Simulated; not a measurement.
# Optical absorption of Bi₂Te₃ by r²SCAN, PBE and PBEsol

Tellurobismuthite (Bi₂Te₃), trigonal, space group R3̄m (No. 166), with a = 4.386 Å and c = 30.497 Å. The same cell was run with r²SCAN, PBE and PBEsol on 8 × 8 × 8 k-points with the bands interpolated in between, for independent particles. The plot shows ε₂ for a field across the optic axis.

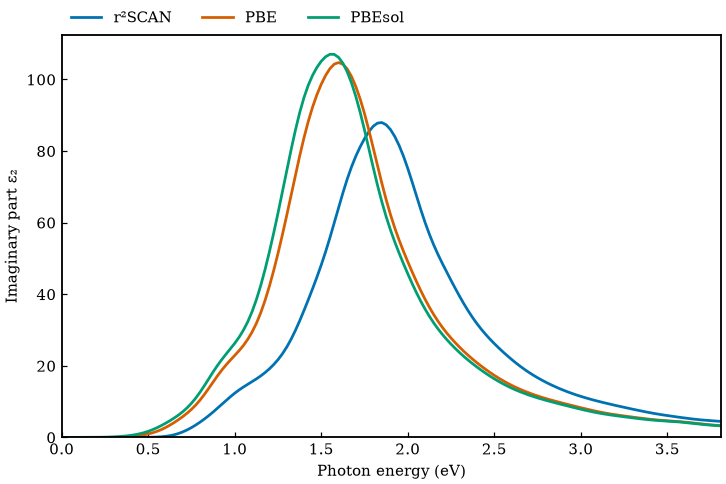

```
functional  smallest vertical gap (eV)  ε∞, field across the optic axis  one peak of ε₂ (eV)
    r²SCAN                        0.52                            34.67                  1.8
       PBE                        0.29                            43.04                  1.6
    PBEsol                        0.24                            45.48                  1.6
```

r²SCAN opens the widest vertical gap, 0.52 eV, 0.28 eV more than PBEsol, and has the lowest ε∞. Local fields are left out. These functionals as a rule give too small a gap, while the missing spin–orbit coupling, sizeable for Bi and Te, as a rule widens it.

Values given without a source come from calculations.

Run times and hardware (SCF, optical response and bands, Bi2Te3, 5 atoms, k-mesh 6×6×6, dense mesh 8×8×8), all on 4 threads of Arm Neoverse V1, shared host:

| level | cutoff | wall time |
| --- | --- | --- |
| PBEsol | 420 eV | 8.6 min |
| r2SCAN | 500 eV | 6.2 min |
| PBE | 420 eV | 8.7 min |
